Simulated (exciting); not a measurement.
# O K-edge absorption of LaGaO3, all-electron BSE, part 3 of 3

Aim: the O K absorption edge of LaGaO3 with the electron–hole interaction treated explicitly, and what each term of the kernel does.

exciting sodium; X-ray absorption, core-level Bethe-Salpeter equation, exchange and statically screened direct term, Tamm-Dancoff, all-electron LAPW+lo LDA.

So far. Step 5 (Independent particles): Maxima (height): 4.2 eV (0.66), 9.3 eV (0.53), 11.1 eV (0.52), 12.7 eV (0.42) and 18.0 eV (0.18); 1 lower ones aren't listed. The spectrum differs from the singlet run by 70 % r.m.s. Moving the earlier curve by +2.2 eV leaves 33 %. The highest maximum lies at 4.2 eV (0.66), against 1.6 eV (1.00). Step 6 (Exchange alone): Maxima (height): 4.3 eV (0.65), 9.4 eV (0.53), 11.1 eV (0.54), 12.8 eV (0.42) and 18.0 eV (0.18); 1 lower ones aren't listed.

**8. Coarser mesh**

Changed against the first singlet run: k mesh from 2×2×2 to 1×1×1.

input.xml

```
<input>
  <title>LaGaO3</title>
  <structure speciespath="." autormt="false" epslat="1.0e-5">
    <crystal>
      <basevect>5.2372814671 3.0237458648 8.4614376941</basevect>
      <basevect>-5.2372814671 3.0237458648 8.4614376941</basevect>
      <basevect>0.0000000000 -6.0474917298 8.4614376941</basevect>
    </crystal>
    <species speciesfile="La.xml" rmt="2.310">
      <atom coord="0.7500000000 0.7500000000 0.7500000000"/>
      <atom coord="0.2500000000 0.2500000000 0.2500000000"/>
    </species>
    <species speciesfile="Ga.xml" rmt="2.100">
      <atom coord="0.5000000000 0.5000000000 0.5000000000"/>
      <atom coord="0.0000000000 0.0000000000 0.0000000000"/>
    </species>
    <species speciesfile="O.xml" rmt="1.523">
      <atom coord="0.3048000000 0.7500000000 0.1952000000"/>
      <atom coord="0.7500000000 0.1952000000 0.3048000000"/>
      <atom coord="0.1952000000 0.3048000000 0.7500000000"/>
      <atom coord="0.6952000000 0.2500000000 0.8048000000"/>
      <atom coord="0.2500000000 0.8048000000 0.6952000000"/>
      <atom coord="0.8048000000 0.6952000000 0.2500000000"/>
    </species>
  </structure>
  <groundstate do="skip" xctype="LDA_PW" ngridk="3 3 3" rgkmax="6.5" gmaxvr="14" nempty="8" swidth="0.001" maxscl="100" epsengy="1e-5"/>
  <xs xstype="BSE" ngridk="1 1 1" ngridq="1 1 1" vkloff="0.097 0.273 0.493" rgkmax="6.5" nempty="68" gqmax="3" lmaxapwwf="5" lmaxemat="2" broad="0.01654" tevout="true">
    <energywindow intv="18.058 19.675" points="439"/>
    <screening screentype="full" nempty="97"/>
    <BSE xas="true" xasspecies="3" xasatom="1" xasedge="K" bsetype="singlet" nstlxas="1 64"/>
    <qpointset>
      <qpoint>0 0 0</qpoint>
    </qpointset>
    <plan>
      <doonly task="xsgeneigvec"/>
      <doonly task="writepmatxs"/>
      <doonly task="scrgeneigvec"/>
      <doonly task="scrwritepmat"/>
      <doonly task="screen"/>
      <doonly task="scrcoulint"/>
      <doonly task="exccoulint"/>
    </plan>
  </xs>
</input>
```

input.xml for the last start (plan only)

```
  <plan>
    <doonly task="bse"/>
  </plan>
```

Launch:

```sh
> OMP_NUM_THREADS=2 exciting
> OMP_NUM_THREADS=2 exciting
```

Numbers of over 12 decimals in the logs are rounded to 6 here.

The log of the run:

```text
| EXCITING SODIUM started for task xsgeneigvec ( 301)                          =
One-shot GS runs for BSE calculations
One-shot GS runs for k+qmt/2 grids
Info(xsgeneigvec): Generating eigenvectors for Q-point      1
Info(xsgeneigvec): Generation of eigenvectors finished
| EXCITING SODIUM started for task writepmatxs ( 320)                          =
Info(writepmatxs): Momentum matrix elements finished
| EXCITING SODIUM started for task scrgeneigvec ( 401)                         =
One-shot GS runs for BSE calculations
One-shot GS runs for k+qmt/2 grids
[...]
Info(setup_bse_block): Setting up RR part of hamiltonian
Info(setup_bse_block): Singlet spin state
Info(bse): Diagonalizing RR Hamiltonian (TDA)
Info(bse): Invoking Lapack routine ZHEEVR
       128 eigen solutions found in the interval:
         i1=       1 i2=     128
Info(bse): Writing excition energies and oscillator strengths to text file.
Info(makespectrum_dist): Making spectrum using formula for coupling with time reversed AR basis.
Info(makespectrum_dist): Using formalism for vanishing momentum transfer.
Info(writederived): Writing quantities derived from the macroscopic dielectric function.
Info(bselauncher): Spectrum finished for iqmt=  1
Info(bselauncher): All done for BSE type singlet
```

Wall time 99 s (2 threads of Arm Neoverse V2, shared host).

Wall time by task: xsgeneigvec 6.8 s, writepmatxs 6.5 s, scrgeneigvec 5.5 s, scrwritepmat 6.4 s, screen 11 s, scrcoulint 11 s, exccoulint 48 s, bse 1.6 s.

These settings are cheaper. The spectrum differs from the singlet run by 26 % r.m.s. The first bright state moves from -0.34 to -0.81 eV. The lowest bare transition of this run lies at 0.93 eV, against 0.69. A coarse mesh samples few band energies, and it inflates the long-range part of the attraction.

```csv
E (eV),first run,this run
-4.0,0.02,0.02
-3.0,0.03,0.04
-2.0,0.05,0.08
-1.0,0.13,0.28
0.0,0.49,0.51
1.0,0.67,0.84
2.0,0.87,0.80
3.0,0.58,0.53
4.0,0.32,0.18
5.0,0.19,0.32
6.0,0.30,0.45
7.0,0.46,0.38
8.0,0.44,0.26
9.0,0.25,0.35
10.0,0.31,0.19
11.0,0.24,0.17
12.0,0.23,0.16
13.0,0.13,0.08
14.0,0.09,0.06
15.0,0.08,0.13
16.0,0.12,0.15
17.0,0.13,0.13
18.0,0.11,0.07
19.0,0.10,0.13
20.0,0.12,0.14
21.0,0.10,0.14
```

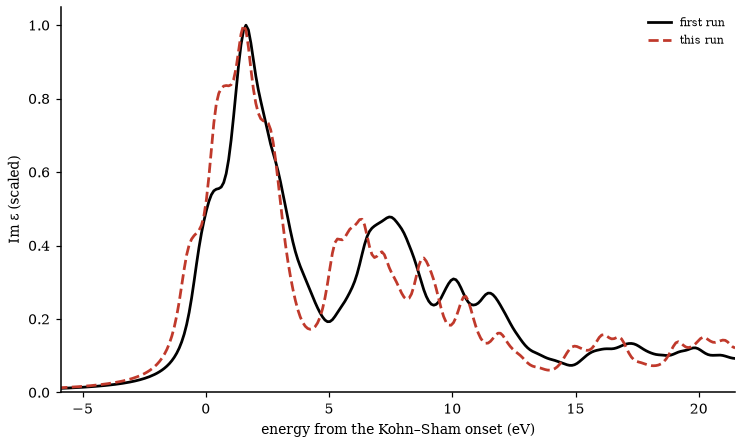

This run beside the first singlet run.

**9. From independent particles to the full kernel**

| level | curve passes 0.15 (eV) | highest maximum (eV) | its height |
| --- | --- | --- | --- |
| IP | 0.9 | 4.2 | 0.66 |
| RPA | 0.9 | 4.3 | 0.65 |
| singlet | -0.9 | 1.6 | 1.00 |

```
E (eV)    IP   RPA  singlet
  -3.0  0.01  0.01     0.03
  -2.0  0.02  0.02     0.05
  -1.0  0.02  0.02     0.13
   0.0  0.05  0.05     0.49
   1.0  0.18  0.17     0.67
   2.0  0.24  0.22     0.87
   3.0  0.50  0.47     0.58
   4.0  0.64  0.62     0.32
   5.0  0.44  0.45     0.19
   6.0  0.20  0.20     0.30
   7.0  0.25  0.25     0.46
   8.0  0.36  0.35     0.44
   9.0  0.50  0.48     0.25
  10.0  0.43  0.44     0.31
  11.0  0.52  0.53     0.24
  12.0  0.36  0.37     0.23
  13.0  0.40  0.41     0.13
  14.0  0.22  0.23     0.09
  15.0  0.14  0.15     0.08
  16.0  0.12  0.12     0.12
  17.0  0.16  0.16     0.13
  18.0  0.18  0.18     0.11
  19.0  0.14  0.14     0.10
  20.0  0.15  0.15     0.12
  21.0  0.17  0.17     0.10
```

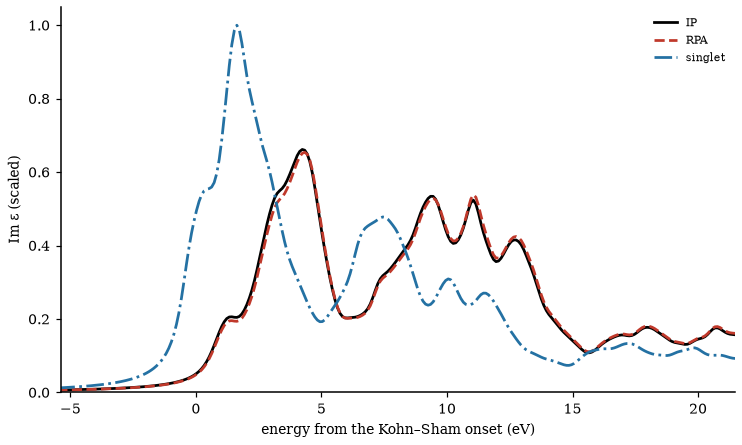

The spectrum at each level.

**10. Summary of results**

```json
{
  "absorber and edge": "O K, atom 5",
  "surroundings": "2 Ga at 1.98 Å (bent, 162°, site symmetry 2)",
  "first bright state": "-0.34 eV from the Kohn–Sham onset, on this mesh",
  "highest maximum": "1.6 eV",
  "cost of the BSE run": "10 min on 2 MPI ranks of Arm Neoverse V2, shared host; the last task ran on as many threads"
}
```

In words: Is a core exciton bound? Undecided on this mesh: the first bright state (over 5 % of the brightest) lies at -0.34 eV from the Kohn–Sham onset and at -1.03 eV from the lowest bare transition of its own mesh. Changing the half width (eV) from 0.45 to 0.11 alters the spectrum by 30 % r.m.s. Exchange alone changes the independent-particle spectrum by 3 % r.m.s. With 8 k points the binding energies are rough, and fine structure above the first lines is partly noise of the mesh. The kernel cutoff is low for a compact core orbital, so the effect of exchange is a lower bound. The zero comes from the unshifted 3×3×3 ground-state mesh; it is exact only where the band minimum lies on that mesh. The Kohn–Sham onset, 503 eV, is no photon energy: the scale needs a rigid shift. Bands and screening come from semilocal DFT, whose small gap overscreens. Vibrations and energy-dependent lifetimes are left out. The structure is a published determination, not relaxed.

[Banner, clock and machine lines of the logs are left out without a mark of their own.]

[Logs are printed without paths, hosts, clocks, repeated set-up lines and the standing remarks that a program may print on its own settings, such as how far it seeks lower states.]

[Hosts, paths, dates, database ids (printed as entryN), source tags and the programs' standing remarks are cut or masked in the printed files.]
